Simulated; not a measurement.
Run report: Ti2O, optical-spectrum calculation

The run: optical-spectrum calculation of Ti2O (P-3m1, 3 atoms in the cell). Method and program: DFT PBE, scalar-relativistic, plane waves, PAW, no spin polarisation.

The structure derives from an entry of the Crystallography Open Database. It belongs to a series of runs on one base structure; here: independent-particle dielectric function. Figures and captions count atoms from 1; the log counts them from 0 in places.

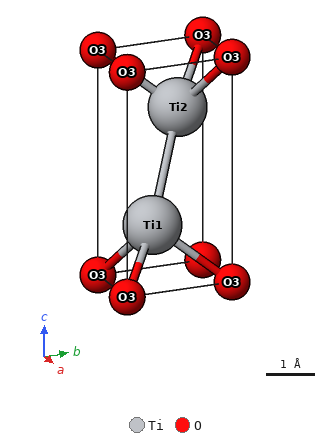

Fig. 1: The input geometry (ball-and-stick view of the cell of the calculation, seen slightly off an axis; atoms are numbered from 1 in the order of the input). An atom can appear more than once, as a periodic image.

## Summary

| quantity | value |
| --- | --- |
| outcome | converged |
| space group (tolerance 0.01 Å) | P-3m1 (164) |
| electrons treated | 30 |
| free energy | −5569.7485 eV |
| Fermi energy | 15.058 eV |
| gap on the k-point mesh | none (metallic) |
| hardware | 1 thread of Intel Xeon (Sapphire Rapids), 192 GiB of memory available, shared host |
| wall time | 6.3 min |
| peak memory | 2.2 GiB |

Results for this metal are sensitive to the k-point mesh. Warnings of the run: the optical spectrum is taken on partly filled bands.

## The input
```yaml
crystal:
  lattice:
    - [2.9793166768, 0.0, 0.0]
    - [-1.4896583384, 2.580163928, 0.0]
    - [0.0, 0.0, 4.8111741245]
  atoms:
    - { symbol: Ti, position: [0.6666666667, 0.3333333333, 0.2654839665] }
    - { symbol: Ti, position: [0.3333333333, 0.6666666667, 0.7345160335] }
    - { symbol: O, position: [0.0, 0.0, 0.0] }
basis:
  ecutwfc: 420
kpoints:
  mp_grid: { grid: [18, 18, 10] }
hamiltonian:
  xc: pbe
scf:
  occupations: { method: fermi_dirac, width: 0.15 }
  n_extra_bands: 12
output:
  eigenvalues: true
  optics: { e_range: [0, 14], sigma: 0.1, nscf_kmesh: { grid: [24, 24, 14] } }
checkpoint:
  read: start.run
  write: ck
  compress: false
  write_wavefunctions: false
  write_every: 100000
```

Command:
```bash
dft run input.yaml --threads 1 --pin off --max-ram 3072MiB --backend cpu --events-out ev --progress --plain --runs-dir out
```

## The program's output
```
Warning: checkpoint.read: basis.xc_grid differs: saved 2, current 1 (points along each axis for each point of the dense box; where the key is left out runs that use forces, runs that use the stress, dielectric runs by a finite field, finite-displacement phonons, runs of phonons.displacement_patterns under a GGA or a meta-GGA, phonons by method: dfpt, dielectric runs by the response, runs on support functions, runs on PAW files under a meta-GGA or a hybrid on one, runs at kind: all_electron or under a hybrid on a GGA, runs under a text's formulas of a gradient, and runs on PAW files that evaluate rPW86 or Becke's exchange or LYP's correlation can take a finer level, which can go by the root key accuracy; a number is taken as typed: the saved number, typed, holds this deck to the state's level, where the deck is accepted there); the SCF iterates at this deck's level from the saved density; a trajectory continued from that state goes on on another energy surface; basis.xc_grid: 2, typed and accepted, keeps it on the saved one
scf.n_extra_bands = 12 over 15 filled bands (N_el = 30.0): the run solves 27 bands
Engine: dft, x86_64-unknown-linux-gnu
Pseudopotentials: kind: paw
Pseudopotential: Ti, paw, valence charge 12, recommended cutoff 420 eV (normal), Ti.paw
Pseudopotential: O, paw, valence charge 6, recommended cutoff 420 eV (normal), O.paw
Functional definition: PBE
  parameter kappa = 0.804
  parameter beta = 0.06672455060314922
  exchange = pbe_x(kappa = kappa, mu = beta*pi^2/3)
  correlation = pbe_c(beta = beta)
Crystal: 3 atoms, lattice volume = 36.984 Å³
Basis set: ecut = 420 eV, 713 PW (Γ)
Bands: 27, of which v1, the nominal top of the filled ones, is band 15 counted from 1 (14 counted from 0)
Symmetry: 12 space group operations
Space group: P-3m1 (ITA 164), of the structure as read, at distance tolerance 3.3e-5 Å
k-points: 330 of 3240
Non-local potential: Ti, projectors of the file, l = 0: 3, l = 1: 2, l = 2: 3, l = 3: 1
Non-local potential: O, projectors of the file, l = 0: 2, l = 1: 2, l = 2: 1
PAW form: soft (Blöchl's): semilocal exchange-correlation on the pseudo side does not see the compensation charge
PAW one-centre angular grid: Ti, 590 points (default); XC on 64 Gauss nodes
PAW one-centre angular grid: O, 110 points (default); XC on 64 Gauss nodes
Initial density: read from a saved state, or passed on in memory by an earlier SCF of this step, an earlier step, the calling program or the single point that the run made first
Initial wavefunctions: pseudopotential atomic-orbital guess
Functional: x = pbe(κ = 0.804, μ = 0.2195149727645171), c = pbe(β = 0.06672455060314922)
iter 1 solved again at ethr=1.88e-9 eV; its pass at ethr=3.10e-3 eV (dr2=5.63e-7 eV) is discarded
SCF iter   1: F=—  HF=-5569.748495 eV  |F-HF|=—  |Δ(HF+E_count)|=         —  Δρ=7.57e-7  dr2=7.14e-11  ethr=1.88e-9  ⟨swp⟩=2.9  Hψ=55758  notcnv=0
preconditioner: auto → Kerker (q_TF=auto, 2.635 Å⁻¹)  [metal: Δε(μ)=0.015 eV  Ē_g=11.590 eV  σ=0.150 eV  W_gap=0.02  n_scr=10 (ndim 8)  ℏωp=22.8 eV  f_vac=0.000  D(μ)=1.27/eV (n_scr^D=8)]
SCF iter   2: F=—  HF=-5569.748495 eV  |F-HF|=—  |Δ(HF+E_count)|=  1.90e-10  Δρ=4.42e-7  dr2=2.76e-11  ethr=1.00e-12  ⟨swp⟩=2.1  Hψ=14017  notcnv=0
iter 3 did not close the SCF: its close was put off for the readings that it lacked (scf_convergence_deferred on its scf_iter line)
SCF iter   3: F=-5569.748495 eV  HF=-5569.748495 eV  |F-HF|=1.82e-12  |Δ(HF+E_count)|=  5.46e-11  Δρ=5.48e-8  dr2=1.06e-12  ethr=1.00e-12  ⟨swp⟩=1.0  Hψ=8910  notcnv=0
iter 4 did not close the SCF: its close was put off for the readings that it lacked (scf_convergence_deferred on its scf_iter line)
SCF iter   4: F=-5569.748495 eV  HF=-5569.748495 eV  |F-HF|=9.09e-13  |Δ(HF+E_count)|=    0.00e0  Δρ=1.61e-8  dr2=1.77e-13  ethr=1.00e-12  ⟨swp⟩=1.0  Hψ=8910  notcnv=0
iter 5 did not close the SCF: its close was put off for the readings that it lacked (scf_convergence_deferred on its scf_iter line)
SCF iter   5: F=-5569.748495 eV  HF=-5569.748495 eV  |F-HF|=9.09e-13  |Δ(HF+E_count)|=  9.09e-13  Δρ=5.32e-9  dr2=2.89e-14  ethr=1.00e-12  ⟨swp⟩=1.0  Hψ=8910  notcnv=0
iter 6 did not close the SCF: its close was put off for the readings that it lacked (scf_convergence_deferred on its scf_iter line)
SCF iter   6: F=-5569.748495 eV  HF=-5569.748495 eV  |F-HF|=9.09e-13  |Δ(HF+E_count)|=  1.82e-12  Δρ=1.83e-9  dr2=1.76e-15  ethr=1.00e-12  ⟨swp⟩=1.0  Hψ=8910  notcnv=0
SCF iter   7: F=-5569.748495 eV  HF=-5569.748495 eV  |F-HF|=9.09e-13  |Δ(HF+E_count)|=  9.09e-13  Δρ=6.68e-10  dr2=1.33e-16  ethr=1.00e-12  ⟨swp⟩=1.0  Hψ=19140  notcnv=0
SCF 1 converged in 7 iterations: F = -5569.748495 eV  dr2 = 1.33e-16
  greatest PAW one-centre occupation: 0.999 electrons in one spin orbital (limit 2), on the Ti atom at site 1 (counted from 0), in its partial waves of l = 0
```

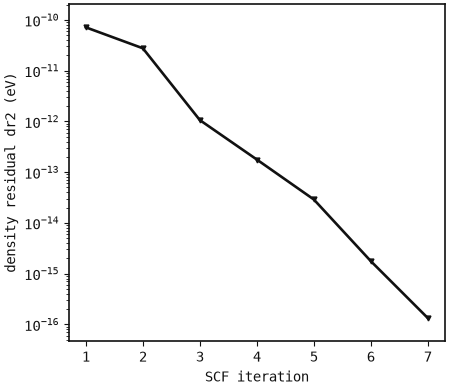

Fig. 2: Convergence of the self-consistent field: density residual dr2 against the SCF iteration. The residual falls at every step.

```
NSCF: frozen V_eff on 776 k-points
Optics k sum: 0 of 776 k-points
Optics k sum: 39 of 776 k-points
Optics k sum: 78 of 776 k-points
Optics k sum: 117 of 776 k-points
Optics k sum: 156 of 776 k-points
Optics k sum: 194 of 776 k-points
Optics k sum: 233 of 776 k-points
Optics k sum: 272 of 776 k-points
Optics k sum: 311 of 776 k-points
Optics k sum: 350 of 776 k-points
Optics k sum: 388 of 776 k-points
Optics k sum: 427 of 776 k-points
Optics k sum: 466 of 776 k-points
Optics k sum: 505 of 776 k-points
Optics k sum: 544 of 776 k-points
Optics k sum: 582 of 776 k-points
Optics k sum: 621 of 776 k-points
Optics k sum: 660 of 776 k-points
Optics k sum: 699 of 776 k-points
Optics k sum: 738 of 776 k-points
Optics k sum: 776 of 776 k-points
Optics k sum: 0 of 776 k-points
Optics k sum: 39 of 776 k-points
Optics k sum: 78 of 776 k-points
Optics k sum: 117 of 776 k-points
Optics k sum: 156 of 776 k-points
Optics k sum: 194 of 776 k-points
Optics k sum: 233 of 776 k-points
Optics k sum: 272 of 776 k-points
Optics k sum: 311 of 776 k-points
Optics k sum: 350 of 776 k-points
Optics k sum: 388 of 776 k-points
Optics k sum: 427 of 776 k-points
Optics k sum: 466 of 776 k-points
Optics k sum: 505 of 776 k-points
Optics k sum: 544 of 776 k-points
Optics k sum: 582 of 776 k-points
Optics k sum: 621 of 776 k-points
Optics k sum: 660 of 776 k-points
Optics k sum: 699 of 776 k-points
Optics k sum: 738 of 776 k-points
Optics k sum: 776 of 776 k-points
SCF converged after 7 iterations
Free energy (F): -5569.748495 eV
Harris-Foulkes:  -5569.748495 eV  (|F-HF|=9.09e-13)
Internal energy: -5569.647094 eV  (E = F + TS)
E sigma→0 (E₀):  -5569.697795 eV
Entropy (-TS):   -0.101401 eV (-33.800 meV/atom)
Fermi energy:    15.057518 eV
--- Per-component energies (eV) ---
  E_band       = -269.386247
  E_kinetic    = 722.452329
  E_local      = -1785.835137  (includes V_loc(G=0)·N_el)
  E_nonlocal   = 63.142674
  E_hartree    = 723.927018
  E_xc         = -270.300355
  E_vxc        = -340.302041  (∫ρ·V_xc dr)
  E_paw        = -2252.931042  (= ΣΔE_a)
  E_vpaw       = -376.700765  (= ΣTr[D̂ρ^β])
  E_aug_tail   = 0.002658  (compensation charges beyond the density's cutoff)
  E_ewald      = -2770.105239
  E_smearing   = -0.101401  (= −TS)
  E_closure    = 0.000000  (closes the sum)
  Σ components = -5569.748495   (vs F -5569.748495, Δ=0.00e0)
--- Band table (eV; the first three rows and the last of 330) ---
  k-point 0: bands = ["-42.1639", "-42.0481", "-18.7902", "-18.1870", "-18.1870", "-18.1080", "-18.1080", "-18.1003", "-6.0218", "7.4527", "9.0383", "9.0383", "11.3310", "14.9403", "15.2514", "15.6103", "15.6103", "16.1527", "16.1527", "16.1538", "16.1538", "18.9010", "18.9010", "20.0508", "24.2186", "30.8718", "31.5180"]
  k-point 1: bands = ["-42.1614", "-42.0506", "-18.7742", "-18.1857", "-18.1857", "-18.1181", "-18.1094", "-18.1094", "-6.0168", "7.4080", "9.0324", "9.0324", "11.4514", "14.7449", "15.4478", "15.5778", "15.5778", "16.0425", "16.0425", "16.3744", "16.3744", "18.8171", "18.8171", "19.7385", "24.5455", "30.4758", "31.6643"]
  k-point 2: bands = ["-42.1542", "-42.0579", "-18.7277", "-18.1818", "-18.1818", "-18.1693", "-18.1133", "-18.1133", "-6.0037", "7.2980", "9.0167", "9.0167", "11.7833", "14.4532", "15.4575", "15.4575", "15.7295", "16.1522", "16.1522", "16.6084", "16.6084", "18.5789", "18.5789", "19.0424", "25.2861", "29.8758", "31.7516"]
  k-point 329: bands = ["-42.0328", "-42.0328", "-18.5821", "-18.5821", "-18.4955", "-18.4908", "-18.1908", "-18.1908", "-5.5437", "7.5079", "7.5079", "8.2391", "13.7900", "14.2954", "14.2954", "16.1671", "16.1671", "16.3882", "17.7838", "17.7838", "18.0552", "18.4005", "22.1067", "22.1067", "23.8456", "25.8608", "25.8608"]
```

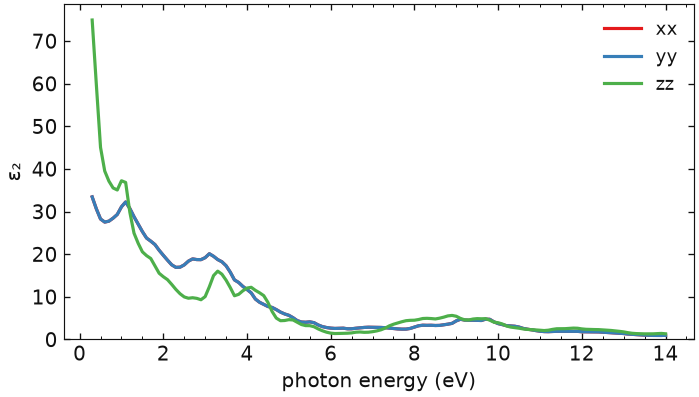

Fig. 3: Imaginary part of the dielectric function from interband transitions of independent particles. Its largest value, about 47 on average over the axes, is at 0.3 eV.

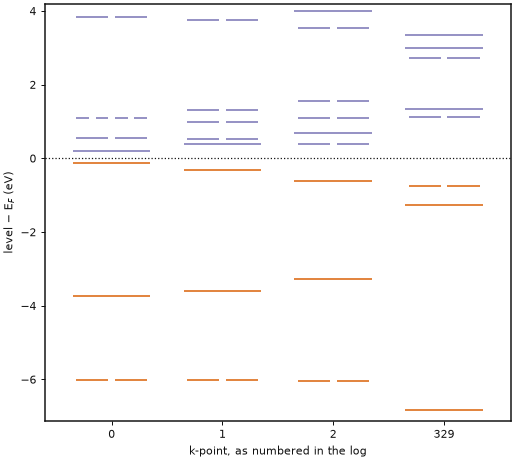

Fig. 4: Kohn–Sham levels near the Fermi level (dotted) at the few k-points that the log prints; levels within 0.02 eV of each other stand side by side. The system is metallic on the full mesh.
